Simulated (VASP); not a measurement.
# As (grey arsenic): structure and properties in VASP, part 2 of 4

What structure does As (grey arsenic) take at this level, and what are its properties? The start is a cell from a database of measured crystal structures.

VASP 6.6.1; r2SCAN; plane waves and PAW (As).

So far. Step 2 (Relaxing cell and atoms (r2SCAN)): It ends with a largest force of 0.002 eV/Å and a pressure of 0.00 GPa. The volume lies +6.0 % from that of the database's start. Step 3 (Second relaxation): It ends with a largest force of 0.001 eV/Å and a pressure of 0.00 GPa. The volume moved by under 0.01 %: the run met its threshold at the first step.

The database entry behind the starting cell differs from later determinations by our own check (old inner coordinate), so it need not match the best structure at ambient conditions.

### 4. Single point with fields (r2SCAN)

The relaxed cell gets a fresh self-consistent run, on a basis set for its own volume, to fix the density and to check the remaining stress.

Contents of INCAR:

```
SYSTEM = As
PREC = Accurate
ENCUT = 400
EDIFF = 1E-06
NELM = 100
ISMEAR = 0
SIGMA = 0.05
LREAL = .FALSE.
ALGO = Normal
METAGGA = R2SCAN
LASPH = .TRUE.
NBANDS = 11
LORBIT = 11
LWAVE = .FALSE.
LCHARG = .TRUE.
ISIF = 2
LELF = .TRUE.
LVHAR = .TRUE.
```

Contents of POSCAR:

```
As
1.0
    1.8742780113      1.0821149143      3.7510642416
   -1.8742780113      1.0821149143      3.7510642416
    0.0000000000     -2.1642298287      3.7510642416
As
2
Direct
    0.7761951956      0.7761951956      0.7761951956
    0.2238048044      0.2238048044      0.2238048044
```

Contents of KPOINTS:

```
Automatic mesh
0
Gamma
9 9 9
0 0 0
```

The projector-augmented-wave data sets are As (PBE family, release 64).

Run with:

```
$ mpirun -np 2 vasp_std
```

Log:

```text
[banner, memory and clock lines left out]
running    2 mpi-ranks, on    1 nodes
 distrk:  each k-point on    2 cores,    1 groups
 distr:  one band on    1 cores,    2 groups

 POSCAR found type information on POSCAR As
 POSCAR found :  1 types and       2 ions
 [... a notice as in an earlier step ...]

 LDA part: xc-table for (None), standard interpolation
|                                                                             |
|           W    W    AA    RRRRR   N    N  II  N    N   GGGG   !!!           |
|           W    W   A  A   R    R  NN   N  II  NN   N  G    G  !!!           |
|           W    W  A    A  R    R  N N  N  II  N N  N  G       !!!           |
|           W WW W  AAAAAA  RRRRR   N  N N  II  N  N N  G  GGG   !            |
|           WW  WW  A    A  R   R   N   NN  II  N   NN  G    G                |
|           W    W  A    A  R    R  N    N  II  N    N   GGGG   !!!           |
|                                                                             |
|     The number of bands has been changed from the values supplied in        |
|     The orbitals not found in the WAVECAR file will be initialized with     |
|     random numbers, which is usually adequate. For correlated               |
|     calculations, however, you should redo the groundstate calculation.     |
|     I found NBANDS = 11. Now, NBANDS = 12.                                  |
|                                                                             |

 POSCAR, INCAR and KPOINTS ok, starting setup
 FFT: planning ... GRIDC
 FFT: planning ... GRID_SOFT
 FFT: planning ... GRID
 WAVECAR not read
 entering main loop
       N       E                     dE             d eps       ncg     rms          rms(c)
DAV:   1     0.294748902732E+01    0.29475E+01   -0.36999E+03  2040   0.578E+02
DAV:   2    -0.296911179636E+02   -0.32639E+02   -0.31442E+02  2716   0.104E+02
DAV:   3    -0.310286018148E+02   -0.13375E+01   -0.13332E+01  2580   0.216E+01
DAV:   4    -0.310345050958E+02   -0.59033E-02   -0.59029E-02  2288   0.169E+00
DAV:   5    -0.310345223907E+02   -0.17295E-04   -0.17294E-04  2540   0.947E-02    0.355E+00
DAV:   6    -0.293836831186E+02    0.16508E+01   -0.23635E-01  2160   0.347E+00    0.234E+00
DAV:   7    -0.293969070402E+02   -0.13224E-01   -0.43278E-02  2340   0.139E+00    0.445E-01
DAV:   8    -0.293958981623E+02    0.10089E-02   -0.22571E-03  2340   0.303E-01    0.696E-02
DAV:   9    -0.293959622408E+02   -0.64079E-04   -0.26349E-04  2416   0.977E-02    0.178E-02
DAV:  10    -0.293959631717E+02   -0.93088E-06   -0.17110E-05  2388   0.261E-02    0.122E-02
DAV:  11    -0.293959649944E+02   -0.18227E-05   -0.65589E-06  2300   0.186E-02    0.101E-03
DAV:  12    -0.293959653305E+02   -0.33605E-06   -0.36135E-07  1236   0.396E-03
   1 F= -.29395965E+02 E0= -.29395944E+02  d E =-.429465E-04
```

Wall time 63 s (2 MPI ranks of AMD EPYC 7R43, shared host); peak memory 0.23 GiB.

From OUTCAR (step 4):

```text
The static configuration has the point symmetry D_3d.

 Found     85 irreducible k-points:

   k-points           NKPTS =     85   k-points in BZ     NKDIM =     85   number of bands    NBANDS=     12

   NELECT =      10.0000    total number of electrons

 E-fermi :   4.8852

 k-point     3 :       0.2222    0.0000    0.0000
  band No.  band energies     occupation
      1     -10.0277      2.00000
      2      -3.2721      2.00000
      3       1.5716      2.00000
      4       2.2126      2.00000
      5       2.8270      2.00000
      6       6.0738      0.00000
      7       7.2739      0.00000
      8       7.3569      0.00000
      9      11.2212      0.00000
     10      11.7651      0.00000
    ...

 k-point     4 :       0.3333    0.0000   -0.0000
  band No.  band energies     occupation
      1      -9.2224      2.00000
      2      -4.7933      2.00000
      3       1.3706      2.00000
      4       1.8570      2.00000
      5       3.4496      2.00000
      6       5.2446      0.00000
      7       6.3351      0.00000
      8       6.9767      0.00000
      9      11.7246      0.00000
     10      13.3157      0.00000
    ...

  Total       -0.0068227     -0.0068227      0.0153621      0.0000000     -0.0000000      0.0000000
  in kB       -0.2394728     -0.2394728      0.5391967      0.0000000     -0.0000000      0.0000000
  external PRESSURE =       0.0200837 kB  Pullay stress =       0.0000000 kB

 POSITION                                       TOTAL-FORCE (eV/Angst)
 -----------------------------------------------------------------------------------
      0.00000     -0.00000      8.73467         0.000000      0.000000     -0.001159
      0.00000     -0.00000      2.51852         0.000000     -0.000000      0.001159
 -----------------------------------------------------------------------------------
    total drift:                               -0.000000     -0.000000      0.000000

  FREE ENERGIE OF THE ION-ELECTRON SYSTEM (eV)
  ---------------------------------------------------
  free  energy   TOTEN  =       -29.3959653305 eV

  energy  without entropy=      -29.3959223839  energy(sigma->0) =      -29.39594386

[... 11 parts as in an earlier step ...]

[... 2 further parts left out ...]
```

Numbers from this step:

```
SCF cycles : 12
bands      : 12
pressure   : 0.002008 GPa
```

Valence electrons inside each PAW sphere by angular momentum. Sphere charges, by row:

```tsv
atom	s (e)	p (e)	d (e)	tot (e)
As1	1.302	1.38	0.047	2.729
As2	1.302	1.38	0.047	2.729
```

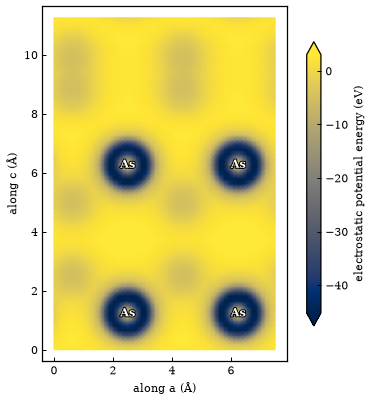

Electrostatic potential energy in the ac plane of the conventional cell at fractional y = 0.333, with atoms of As within 0.2 Å of it. With pseudopotentials it is smooth inside the atoms' cores, unlike the true potential.

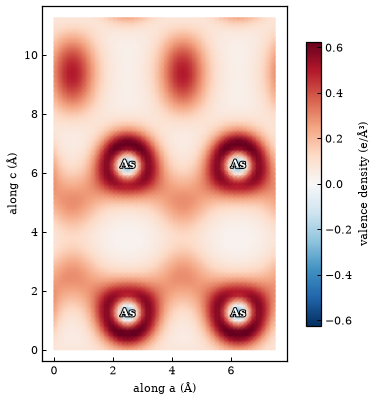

Valence density in the ac plane of the conventional cell at fractional y = 0.333, with atoms of As within 0.2 Å of it. It is the smooth field of the valence electrons, not physical close to the nuclei.

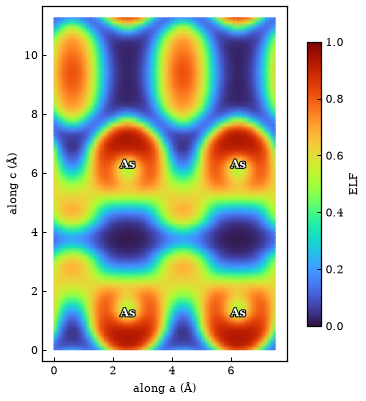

ELF in the ac plane of the conventional cell at fractional y = 0.333, with atoms of As within 0.2 Å of it. It is the smooth field of the valence electrons, not physical close to the nuclei.

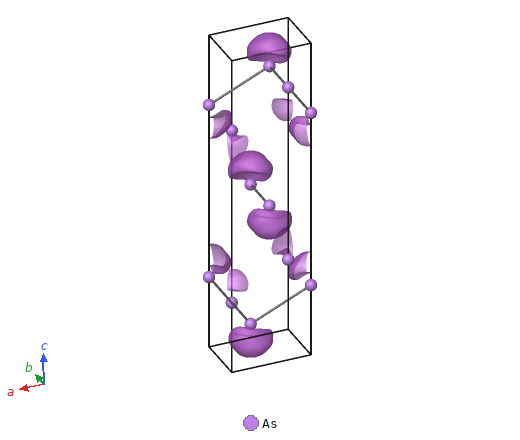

Surface of ELF = 0.85. Bonds to atoms that aren't drawn are left out.

In this run the pressure is 0.00 GPa, small enough to go on.

### 5. Band structure (r2SCAN)

Levels along the symmetry lines show where the bands peak and cross; KPOINTS_OPT computes them in the converged potential.

Contents of INCAR:

```
SYSTEM = As
PREC = Accurate
ENCUT = 400
EDIFF = 1E-06
NELM = 100
ISMEAR = 0
SIGMA = 0.05
LREAL = .FALSE.
ALGO = Normal
METAGGA = R2SCAN
LASPH = .TRUE.
NBANDS = 17
LORBIT = 11
LWAVE = .FALSE.
LCHARG = .FALSE.
KPAR = 2
```

POSCAR is that of step 4.

KPOINTS is that of step 4.

Contents of KPOINTS_OPT:

```
Line mode
16
Line-mode
Reciprocal
  0.00000000   0.00000000   0.00000000 GAMMA
  0.50000000   0.00000000   0.00000000 L

  0.50000000   0.00000000   0.00000000 L
  0.50000000   0.22214795  -0.22214795 B1

  0.77785205   0.50000000   0.22214795 B
  0.50000000   0.50000000   0.50000000 Z

  0.50000000   0.50000000   0.50000000 Z
  0.00000000   0.00000000   0.00000000 GAMMA

  0.00000000   0.00000000   0.00000000 GAMMA
  0.36107398   0.00000000  -0.36107398 X

  0.63892602   0.36107398   0.00000000 Q
  0.50000000   0.50000000   0.00000000 F

  0.50000000   0.50000000   0.00000000 F
  0.63892602   0.63892602   0.22214795 P1

  0.63892602   0.63892602   0.22214795 P1
  0.50000000   0.50000000   0.50000000 Z

  0.50000000   0.00000000   0.00000000 L
  0.77785205   0.36107398   0.36107398 P
```

Run with:

```
$ mpirun -np 2 vasp_std
```

Log:

```text
[... set-up lines as in an earlier step ...]
 entering main loop
       N       E                     dE             d eps       ncg     rms          rms(c)
DAV:   1     0.335797586620E+01    0.33580E+01   -0.34604E+03  2890   0.407E+02
DAV:   2    -0.296895276683E+02   -0.33048E+02   -0.31412E+02  3808   0.868E+01
DAV:   3    -0.310295514586E+02   -0.13400E+01   -0.13354E+01  3552   0.166E+01
DAV:   4    -0.310345121471E+02   -0.49607E-02   -0.49603E-02  3581   0.117E+00
DAV:   5    -0.310345224380E+02   -0.10291E-04   -0.10291E-04  3597   0.562E-02    0.355E+00
DAV:   6    -0.293836873386E+02    0.16508E+01   -0.21215E-01  3310   0.245E+00    0.233E+00
DAV:   7    -0.293968383802E+02   -0.13151E-01   -0.36037E-02  3284   0.986E-01    0.427E-01
DAV:   8    -0.293958995390E+02    0.93884E-03   -0.18997E-03  3585   0.216E-01    0.686E-02
DAV:   9    -0.293959635012E+02   -0.63962E-04   -0.19911E-04  3466   0.658E-02    0.180E-02
DAV:  10    -0.293959635608E+02   -0.59620E-07   -0.12960E-05  3565   0.170E-02    0.108E-02
DAV:  11    -0.293959649919E+02   -0.14311E-05   -0.44422E-06  3254   0.121E-02    0.978E-04
DAV:  12    -0.293959653091E+02   -0.31717E-06   -0.31112E-07  1698   0.270E-03
   1 F= -.29395965E+02 E0= -.29395944E+02  d E =-.429451E-04
 Start KPOINTS_OPT (optional k-point list driver)
k-point batch [1-85\144]
       N       E                     dE             ncg
DAV:   1     0.159596531153E+04   -0.15986E+05     2890
DAV:   2    -0.124037506484E+04   -0.28363E+04     3846
DAV:   3    -0.136004293631E+04   -0.11967E+03     3420
DAV:   4    -0.136047767131E+04   -0.43474E+00     3782
DAV:   5    -0.136047863663E+04   -0.96531E-03     3573
DAV:   6    -0.136047864031E+04   -0.36831E-05     3275
DAV:   7    -0.136047864044E+04   -0.12826E-06     2804
k-point batch [86-144\144]
       N       E                     dE             ncg
DAV:   1     0.531353818686E+04   -0.17265E+05     2006
DAV:   2     0.338758094763E+04   -0.19260E+04     2746
DAV:   3     0.331680863810E+04   -0.70772E+02     2405
DAV:   4     0.331652827910E+04   -0.28036E+00     2587
DAV:   5     0.331652746045E+04   -0.81865E-03     2393
DAV:   6     0.331652745642E+04   -0.40246E-05     2497
DAV:   7     0.331652745635E+04   -0.69717E-07     1839
```

The job ended after 2.4 min (2 MPI ranks; peak memory 0.33 GiB).

From OUTCAR (step 5):

```text
   k-points           NKPTS =     85   k-points in BZ     NKDIM =     85   number of bands    NBANDS=     17

   NELECT =      10.0000    total number of electrons

 E-fermi :   4.8852

 k-point     1 :       0.0000    0.0000    0.0000
  band No.  band energies     occupation
      1     -10.6982      2.00000
      2      -1.6701      2.00000
      3       1.9555      2.00000
      4       2.7651      2.00000
      5       2.7651      2.00000
      6       6.2891      0.00000
      7       7.5720      0.00000
      8       7.5720      0.00000
      9      12.4898      0.00000
     10      12.4898      0.00000
    ...

  Total       -0.0067624     -0.0067624      0.0154363     -0.0000000     -0.0000000      0.0000000
  in kB       -0.2373550     -0.2373550      0.5418026     -0.0000000     -0.0000000      0.0000000
  external PRESSURE =       0.0223642 kB  Pullay stress =       0.0000000 kB

 POSITION                                       TOTAL-FORCE (eV/Angst)
 -----------------------------------------------------------------------------------
      0.00000     -0.00000      8.73467         0.000000      0.000000     -0.001140
      0.00000     -0.00000      2.51852         0.000000     -0.000000      0.001140
 -----------------------------------------------------------------------------------
    total drift:                               -0.000000     -0.000000      0.000000

  FREE ENERGIE OF THE ION-ELECTRON SYSTEM (eV)
  ---------------------------------------------------
  free  energy   TOTEN  =       -29.3959653091 eV

  energy  without entropy=      -29.3959223640  energy(sigma->0) =      -29.39594384

[... 9 parts as in an earlier step ...]

[... 7 further parts left out ...]
```

Spin-orbit coupling is off here; it would split degenerate levels.

Numbers from this step:

```
bands    : 17
pressure : 0.002236 GPa
```

Electronic bands along the path, in eV, zero at the Fermi level; # counts the bands kept:

```tsv
point	#1	#2	#3	#4	#5	#6	#7	#8
Γ	-6.56	-2.93	-2.12	-2.12	1.40	2.69	2.69	7.60
L	-11.40	-3.49	-3.26	-0.83	-0.19	0.45	1.80	8.36
B1	-11.12	-6.02	-5.24	-1.97	1.38	5.02	5.44	6.83
jump to B	-11.12	-6.02	-5.24	-1.97	1.38	5.02	5.44	6.83
Z	-10.10	-1.91	-1.91	-0.34	1.11	1.11	1.81	8.23
Γ	-6.56	-2.93	-2.12	-2.12	1.40	2.69	2.69	7.60
X	-11.40	-6.21	-3.74	-3.66	2.69	3.26	6.01	6.03
jump to Q	-11.40	-6.21	-3.74	-3.66	2.69	3.26	6.01	6.03
F	-10.36	-5.90	-4.29	-4.16	1.55	5.07	6.63	7.06
P1	-10.58	-6.09	-3.88	-3.11	1.90	3.84	5.68	6.41
Z	-10.10	-1.91	-1.91	-0.34	1.11	1.11	1.81	8.23
jump to L	-11.40	-3.49	-3.26	-0.83	-0.19	0.45	1.80	8.36
P	-10.58	-6.09	-3.88	-3.11	1.90	3.84	5.68	6.41
```

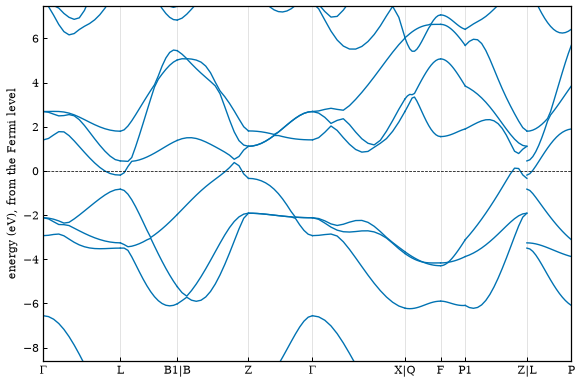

Electronic bands along the path.

There is no gap at this level.

### 6. Total and projected DOS (r2SCAN)

A density of states needs more k-points than a total energy; ISMEAR = -5 takes tetrahedra, and LORBIT projects the states on the PAW spheres. The mesh is finer than in the run before.

Edit INCAR of step 5 so:

```diff
@@ -5,3 +5,3 @@
 NELM = 100
-ISMEAR = 0
+ISMEAR = -5
 SIGMA = 0.05
@@ -16 +16,2 @@
 KPAR = 2
+NEDOS = 2001
```

POSCAR is that of step 5.

Contents of KPOINTS:

```
Automatic mesh
0
Gamma
13 13 13
0 0 0
```

Run with:

```
$ mpirun -np 2 vasp_std
```

Log:

```text
[... set-up lines as in an earlier step ...]
 entering main loop
       N       E                     dE             d eps       ncg     rms          rms(c)
DAV:   1     0.304601206841E+01    0.30460E+01   -0.34813E+03  7854   0.408E+02
DAV:   2    -0.297222641219E+02   -0.32768E+02   -0.31302E+02 10603   0.872E+01
DAV:   3    -0.310222646327E+02   -0.13000E+01   -0.12960E+01  9341   0.166E+01
DAV:   4    -0.310268297659E+02   -0.45651E-02   -0.45696E-02 10089   0.114E+00
DAV:   5    -0.310268397018E+02   -0.99359E-05   -0.99424E-05  9519   0.553E-02    0.356E+00
DAV:   6    -0.293758380068E+02    0.16510E+01   -0.21197E-01  8883   0.246E+00    0.234E+00
DAV:   7    -0.293892692415E+02   -0.13431E-01   -0.37319E-02  9127   0.100E+00    0.433E-01
DAV:   8    -0.293881316889E+02    0.11376E-02   -0.20408E-03  9474   0.225E-01    0.692E-02
DAV:   9    -0.293881437513E+02   -0.12062E-04   -0.21782E-04  9744   0.678E-02    0.183E-02
DAV:  10    -0.293881461774E+02   -0.24261E-05   -0.14929E-05  9488   0.183E-02    0.115E-02
DAV:  11    -0.293881516265E+02   -0.54492E-05   -0.48047E-06  9047   0.126E-02    0.108E-03
DAV:  12    -0.293881522793E+02   -0.65275E-06   -0.34170E-07  4680   0.283E-03
   1 F= -.29388152E+02 E0= -.29388152E+02  d E =0.000000E+00
 -----------------------------------------------------------------------------
|                                                                             |
|           W    W    AA    RRRRR   N    N  II  N    N   GGGG   !!!           |
|           W    W   A  A   R    R  NN   N  II  NN   N  G    G  !!!           |
|           W    W  A    A  R    R  N N  N  II  N N  N  G       !!!           |
|           W WW W  AAAAAA  RRRRR   N  N N  II  N  N N  G  GGG   !            |
|           WW  WW  A    A  R   R   N   NN  II  N   NN  G    G                |
|           W    W  A    A  R    R  N    N  II  N    N   GGGG   !!!           |
|                                                                             |
|     Tetrahedron method does not include variations of the Fermi             |
|     occupations, so forces and stress will be inaccurate. We suggest        |
|     using a different smearing scheme ISMEAR = 1 or 2 for metals in         |
|     relaxations.                                                            |
|                                                                             |
 -----------------------------------------------------------------------------
```

The job ended after 3.6 min (2 MPI ranks; peak memory 0.38 GiB; 7.2 min of CPU time).

From OUTCAR (step 6):

```text
   k-points           NKPTS =    231   k-points in BZ     NKDIM =    231   number of bands    NBANDS=     17

   NELECT =      10.0000    total number of electrons

 E-fermi :   4.9978

 k-point     1 :       0.0000    0.0000    0.0000
  band No.  band energies     occupation
      1     -10.6970      2.00000
      2      -1.6664      2.00000
      3       1.9594      2.00000
      4       2.7659      2.00000
      5       2.7659      2.00000
      6       6.2887      0.00000
      7       7.5724      0.00000
      8       7.5724      0.00000
      9      12.4912      0.00000
     10      12.4912      0.00000
    ...

  Total        0.0195762      0.0195762      0.0579159      0.0000000     -0.0000000      0.0000000
  in kB        0.6871107      0.6871107      2.0328015      0.0000000     -0.0000000      0.0000000
  external PRESSURE =       1.1356743 kB  Pullay stress =       0.0000000 kB

 POSITION                                       TOTAL-FORCE (eV/Angst)
 -----------------------------------------------------------------------------------
      0.00000     -0.00000      8.73467         0.000000      0.000000     -0.006167
      0.00000     -0.00000      2.51852         0.000000     -0.000000      0.006167
 -----------------------------------------------------------------------------------
    total drift:                               -0.000000     -0.000000      0.000000

  FREE ENERGIE OF THE ION-ELECTRON SYSTEM (eV)
  ---------------------------------------------------
  free  energy   TOTEN  =       -29.3881522793 eV

  energy  without entropy=      -29.3881522793  energy(sigma->0) =      -29.38815228

[... 6 parts as in an earlier step ...]

[... 10 further parts left out ...]
```

With tetrahedra the forces and stress of a metal are not exact derivatives of the energy.

This step gave:

```
irreducible k-points   : 231
free energy (TOTEN)    : -29.39 eV
Fermi energy           : 4.998 eV
pressure               : 0.1136 GPa
DOS at the Fermi level : 0.2075 states/eV/cell
```

The density of states has structure finer than the step of the table below, so its rows give means over 2 eV, whole bins alone (the curve runs from -12.0 to 7.95 eV). Peaks (eV: height): total -6.1: 1.24, -3.4: 1.67, 2.1: 2.06, 6.7: 1.32; As p -3.4: 0.748, -2.4: 0.597, 2.1: 0.848, 3.6: 0.654; As s -10.1: 0.614, 1.2: 0.130; As d -3.4: 0.024, 2.1: 0.0985, 7.0: 0.165.

States under -12.0 eV and over 8.0 eV are left out. Table of density of states by energy, zero at the Fermi level; means over each step; values in states/eV/cell:

```tsv
energy (eV)	total	As p	As s	As d
-10	0.664	0.0407	0.392	0.00404
-8	0.148	0.00927	0.0957	5.3e-4
-6	0.602	0.228	0.0190	0.00471
-4	1.42	0.613	0.0460	0.0187
-2	0.865	0.391	0.0527	0.0123
0	0.421	0.154	0.0426	0.0131
2	1.56	0.633	0.0767	0.0697
4	0.970	0.470	0.0248	0.0457
6	0.953	0.249	0.0128	0.104
```

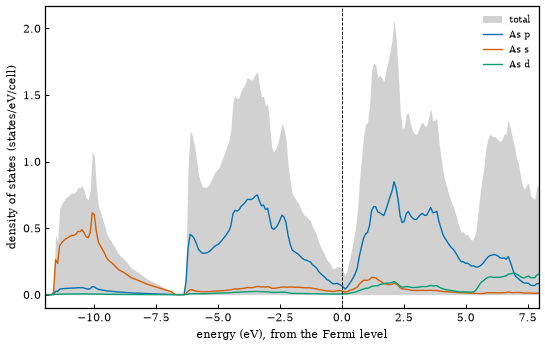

Density of states, plotted against energy.

The finer mesh and the other smearing move the Fermi level by +0.11 eV from the 9×9×9 run, one measure of the sampling error in the zero of the bands above. Of the states within 0.3 eV of the Fermi level, the largest shares in the PAW spheres are As p 35 % and As s 13 %. The rest lies in smaller channels or between the spheres.

(Continued in part 3 of 4.)

[Lines on the potential files, build, host, timing and source positions are cut from VASP's logs without a mark.]

[Logs are printed without paths, hosts, clocks, repeated set-up lines and the standing remarks that a program may print on its own settings, such as how far it seeks lower states.]

[Hosts, paths, dates, database ids (printed as entryN), source tags and the programs' standing remarks are cut or masked in the printed files.]

[A measured line is paired with the nearest computed mode of its activity, which favours agreement.]

[In band tables of VASP the shares of atoms and orbitals are scaled to a sum of 1 inside the atoms' spheres.]
